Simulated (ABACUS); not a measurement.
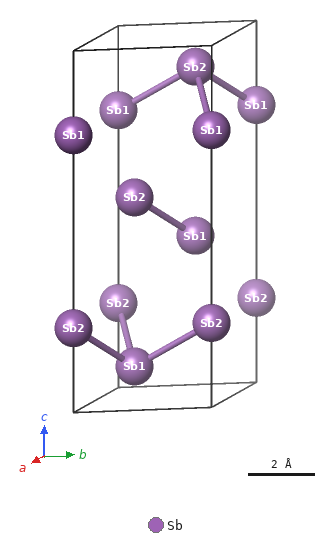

**Figure 1.** The input geometry (ball-and-stick view of the cell 3 times as large as that of the calculation, set on its symmetry axes, seen at an oblique angle; atoms are numbered from 1 in the order of the input). Near neighbours in the crystal (not all of them lie inside the picture): Sb has 3 Sb at 2.91 Å.

# Run report: Sb, band-structure run (part 1 of 2)

The run: band-structure run of Sb (2 atoms in the cell). Method and program: Kohn-Sham DFT of a periodic cell, PBE, spin-orbit coupling, PseudoDojo NC FR 0.4 PBE standard, no spin polarisation (ABACUS 3.10.1).

The structure derives from an entry of the Crystallography Open Database. It belongs to a series of runs on one base structure; here: bands on the converged density.

The input:
```
INPUT_PARAMETERS
suffix              Sb
calculation         nscf
basis_type          lcao
pseudo_dir          ./
orbital_dir         ./
symmetry            -1
dft_functional      pbe
ecutwfc             100.0
pseudo_rcut         10
nspin               4
nbands              50
ks_solver           genelpa
smearing_method     fd
smearing_sigma      0.00367493
scf_thr             1e-07
scf_nmax            100
mixing_type         broyden
mixing_beta         0.4
noncolin            0
lspinorb            1
init_chg            file
out_band            1
```

File STRU:
```
ATOMIC_SPECIES
Sb 121.7600 Sb.upf

NUMERICAL_ORBITAL
Sb_confined-atom_8au_2s2p2d.orb

LATTICE_CONSTANT
1.8897261246

LATTICE_VECTORS
2.1542000000 1.2437279499 3.7580000000
-2.1542000000 1.2437279499 3.7580000000
0.0000000000 -2.4874558998 3.7580000000

ATOMIC_POSITIONS
Cartesian

Sb
0.0
2
0.0000000000 0.0000000000 8.6416337400 1 1 1
0.0000000000 0.0000000000 2.6323662600 1 1 1
```

File KPT:
```
K_POINTS
13
Line
0.00000000 0.00000000 0.00000000 10 // G
0.50000000 0.00000000 0.00000000 10 // L
0.50000000 0.23968736 -0.23968736 1 // B1
0.76031264 0.50000000 0.23968736 10 // B
0.50000000 0.50000000 0.50000000 10 // Z
0.00000000 0.00000000 0.00000000 10 // G
0.36984368 0.00000000 -0.36984368 1 // X
0.63015632 0.36984368 0.00000000 10 // Q
0.50000000 0.50000000 0.00000000 10 // F
0.63015632 0.63015632 0.23968736 10 // P1
0.50000000 0.50000000 0.50000000 1 // Z
0.50000000 0.00000000 0.00000000 10 // L
0.76031264 0.36984368 0.36984368 1 // P
```

Hardware: 4 threads of AMD EPYC (Zen 3), 16 GiB of memory available, shared host.

Launch command:
```bash
OMP_NUM_THREADS=1 mpirun -np 4 abacus > log
```

The program's output:
```
ABACUS v3.10.1

               Atomic-orbital Based Ab-initio Computation at UStc

 ------------------------------------------------------------------------------------

 READING GENERAL INFORMATION
                           global_out_dir = OUT.Sb/
                           global_in_card = INPUT
                               pseudo_dir = ./
                              orbital_dir = ./
                                    DSIZE = 4
                                    GSIZE = 1

 READING UNITCELL INFORMATION
                                    ntype = 1
                  lattice constant (Bohr) = 1.88973
              lattice constant (Angstrom) = 1

 READING ATOM TYPE 1
                               atom label = Sb
                      L=0, number of zeta = 2
                      L=1, number of zeta = 2
                      L=2, number of zeta = 2
             number of atom for this type = 2
               magnetization of element 1 = [ 0, 0, 0 ]

                        TOTAL ATOM NUMBER = 2
CARTESIAN COORDINATES ( UNIT =       1.889726124600 Bohr ).
    atom                   x                   y                   z     mag                  vx                  vy                  vz
tauc_Sb1            0.0000000000        0.0000000000        8.6416337400  0.0000        0.0000000000        0.0000000000        0.0000000000
tauc_Sb2            0.0000000000        0.0000000000        2.6323662600  0.0000        0.0000000000        0.0000000000        0.0000000000

                          Volume (Bohr^3) = 407.677
                             Volume (A^3) = 60.4114

 Lattice vectors: (Cartesian coordinate: in unit of a_0)
              +2.1542            +1.24373              +3.758
              -2.1542            +1.24373              +3.758
                   +0            -2.48746              +3.758
 Reciprocal vectors: (Cartesian coordinate: in unit of 2 pi/a_0)
            +0.232105           +0.134006          +0.0886997
            -0.232105           +0.134006          +0.0886997
                   +0           -0.268011          +0.0886997
 The esolver type has been set to : ksdft_lcao

                PAO radial cut off (Bohr) = 10

 Read in pseudopotential file is Sb.upf
                     pseudopotential type = NC
          exchange-correlation functional = PBE
                 nonlocal core correction = 1
                        valence electrons = 15
                                     lmax = 2
                           number of zeta = 5
                     number of projectors = 10
                           L of projector = 0
                           L of projector = 0
                           L of projector = 1
                           L of projector = 1
                           L of projector = 1
                           L of projector = 1
                           L of projector = 2
                           L of projector = 2
                           L of projector = 2
                           L of projector = 2
     initial pseudo atomic orbital number = 36

 SETUP THE ELECTRONS NUMBER
            electron number of element Sb = 15
      total electron number of element Sb = 30
            AUTOSET number of electrons:  = 30
                           occupied bands = 30
                                   NLOCAL = 72
                                   NBANDS = 50
                                   NBANDS = 50
                                   NLOCAL = 72

%%%%%%%%%%%%%%%%%%%%%%%%%%%%%%%%%%%%%%%%%%%%%%%%%%%%%%%%%%%%%%%%%%%%%%%%%%%%%%%%%%%%%%%%%%%%%%%%%%%%%%%%%%
 Warning: the number of valence electrons in pseudopotential > 5 for Sb: [Kr] 4d10 5s2 5p3
 Pseudopotentials with additional electrons can yield (more) accurate outcomes, but may be less efficient.
 If you're confident that your chosen pseudopotential is appropriate, you can safely ignore this warning.
%%%%%%%%%%%%%%%%%%%%%%%%%%%%%%%%%%%%%%%%%%%%%%%%%%%%%%%%%%%%%%%%%%%%%%%%%%%%%%%%%%%%%%%%%%%%%%%%%%%%%%%%%%

 SETUP THE PLANE WAVE BASIS
 energy cutoff for charge/potential (unit:Ry) = 400
            fft grid for charge/potential = [ 60, 60, 60 ]
                        fft grid division = [ 3, 3, 3 ]
        big fft grid for charge/potential = [ 20, 20, 20 ]
                                     nbxx = 2000
                                     nrxx = 54000

 SETUP PLANE WAVES FOR CHARGE/POTENTIAL
                    number of plane waves = 55077
                         number of sticks = 1935

 PARALLEL PW FOR CHARGE/POTENTIAL
     PROC   COLUMNS(POT)             PW
        1            484          13770
        2            484          13770
        3            484          13770
        4            483          13767
 --------------- sum -------------------
        4           1935          55077
                            number of |g| = 3671
                                  max |g| = 36.1789
                                  min |g| = 0.21549

----------- Double Check Mixing Parameters Begin ------------
mixing_type: broyden
mixing_beta: 0.4
mixing_gg0: 1
mixing_gg0_min: 0.1
mixing_beta_mag: 1.6
mixing_gg0_mag: 0
mixing_ndim: 8
----------- Double Check Mixing Parameters End ------------

 SETUP K-POINTS
                                    nspin = 4
                                   nkstot = 94
K-POINTS DIRECT COORDINATES
 KPOINTS    DIRECT_X    DIRECT_Y    DIRECT_Z  WEIGHT
       1  0.00000000  0.00000000  0.00000000  1.0000
       2  0.05000000  0.00000000  0.00000000  1.0000
       3  0.10000000  0.00000000  0.00000000  1.0000
       4  0.15000000  0.00000000  0.00000000  1.0000
       5  0.20000000  0.00000000  0.00000000  1.0000
       6  0.25000000  0.00000000  0.00000000  1.0000
       7  0.30000000  0.00000000  0.00000000  1.0000
       8  0.35000000  0.00000000  0.00000000  1.0000
       9  0.40000000  0.00000000  0.00000000  1.0000
      10  0.45000000  0.00000000  0.00000000  1.0000
      11  0.50000000  0.00000000  0.00000000  1.0000
      12  0.50000000  0.02396874 -0.02396874  1.0000
      13  0.50000000  0.04793747 -0.04793747  1.0000
      14  0.50000000  0.07190621 -0.07190621  1.0000
      15  0.50000000  0.09587494 -0.09587494  1.0000
      16  0.50000000  0.11984368 -0.11984368  1.0000
      17  0.50000000  0.14381242 -0.14381242  1.0000
      18  0.50000000  0.16778115 -0.16778115  1.0000
      19  0.50000000  0.19174989 -0.19174989  1.0000
      20  0.50000000  0.21571862 -0.21571862  1.0000
      21  0.50000000  0.23968736 -0.23968736  1.0000
      22  0.76031264  0.50000000  0.23968736  1.0000
      23  0.73428138  0.50000000  0.26571862  1.0000
      24  0.70825011  0.50000000  0.29174989  1.0000
      25  0.68221885  0.50000000  0.31778115  1.0000
      26  0.65618758  0.50000000  0.34381242  1.0000
      27  0.63015632  0.50000000  0.36984368  1.0000
      28  0.60412506  0.50000000  0.39587494  1.0000
      29  0.57809379  0.50000000  0.42190621  1.0000
      30  0.55206253  0.50000000  0.44793747  1.0000
[... 64 further k points ...]

           k-point number in this process = 94
       minimum distributed K point number = 94

[... K-POINTS CARTESIAN COORDINATES: 94 rows ...]

[... K-POINTS DIRECT COORDINATES: 94 rows ...]

 SETUP PLANE WAVES FOR WAVE FUNCTIONS
     energy cutoff for wavefunc (unit:Ry) = 100
              fft grid for wave functions = [ 60, 60, 60 ]
                    number of plane waves = 8213
                         number of sticks = 553

 PARALLEL PW FOR WAVE FUNCTIONS
     PROC   COLUMNS(POT)             PW
        1            138           2053
        2            138           2053
        3            139           2054
        4            138           2053
 --------------- sum -------------------
        4            553           8213

 SET NONLOCAL PSEUDOPOTENTIAL PROJECTORS
 max number of nonlocal projetors among all species is 10

 -------------------------------------------
 NONSELF-CONSISTENT
 -------------------------------------------

 SETUP SEARCHING RADIUS FOR PROGRAM TO SEARCH ADJACENT ATOMS
                  longest orb rcut (Bohr) = 8
   longest nonlocal projector rcut (Bohr) = 2.14
                     search radius (Bohr) = 20.3
              searching radius is (Bohr)) = 20.3
         searching radius unit is (Bohr)) = 1.89
                         PeriodicBoundary = 1
                        Radius(unit:lat0) = 10.7
                                   glayer = [ 5, 5, 5 ]
                             glayer_minus = [ 4, 4, 4 ]

Find the coordinate range of the input atom(unit:lat0).
                                  min_tau = [ -17.2, -19.9, -42.5 ]
                                  max_tau = [ 17.2, 19.9, 53.7 ]
                                BoxNumber = [ 9, 9, 9 ]

 SETUP EXTENDED REAL SPACE GRID FOR GRID INTEGRATION
                          real space grid = [ 60, 60, 60 ]
                 big cell numbers in grid = [ 20, 20, 20 ]
             meshcell numbers in big cell = [ 3, 3, 3 ]
                        extended fft grid = [ 24, 24, 24 ]
                dimension of extened grid = [ 69, 69, 69 ]
                            UnitCellTotal = 125
              Atom number in sub-FFT-grid = 2
    Local orbitals number in sub-FFT-grid = 72
                                ParaV.nnr = 68040
                                 init_chg = file
 try to read charge from file
 Read in the charge density: OUT.Sb//Sb-CHARGE-DENSITY.restart

 LCAO ALGORITHM --------------- ION=   1  ELEC=   1--------------------------------
[... levels at 94 k points of this process ...]

total magnetism (Bohr mag/cell)	-2.00549e-15	-1.02100e-13	1.16970e-13
       absolute magnetism (Bohr mag/cell) = 9.78368e-13

 Density error is 0.00000000000
----------------------------------------------------------
     Energy           Rydberg                 eV
----------------------------------------------------------
 E_KohnSham     -363.6182092284      -4947.2795420620
 E_KS(sigma->0) -363.6180322826      -4947.2771345913
 E_Harris       -363.6182092284      -4947.2795420620
 E_band         -23.7702847922       -323.4113162572
 E_one_elec     -145.7490038981      -1983.0169308384
 E_Hartree      88.7595789077        1207.6360252258
 E_xc           -90.9194601574       -1237.0227172253
 E_Ewald        -215.7089701890      -2934.8711042828
 E_entropy(-TS) -0.0003538915        -0.0048149414
 E_descf        0.0000000000         0.0000000000
 E_exx          0.0000000000         0.0000000000
 E_Fermi        0.7617788850         10.3645334516
----------------------------------------------------------

 charge density convergence is achieved
 final etot is -4947.2795421 eV
 EFERMI = 10.364533452 eV
```

The ABACUS run behind this: 2 atoms in its input, one SCF iteration, on 4 MPI ranks of AMD EPYC 7R13 (Zen 3).
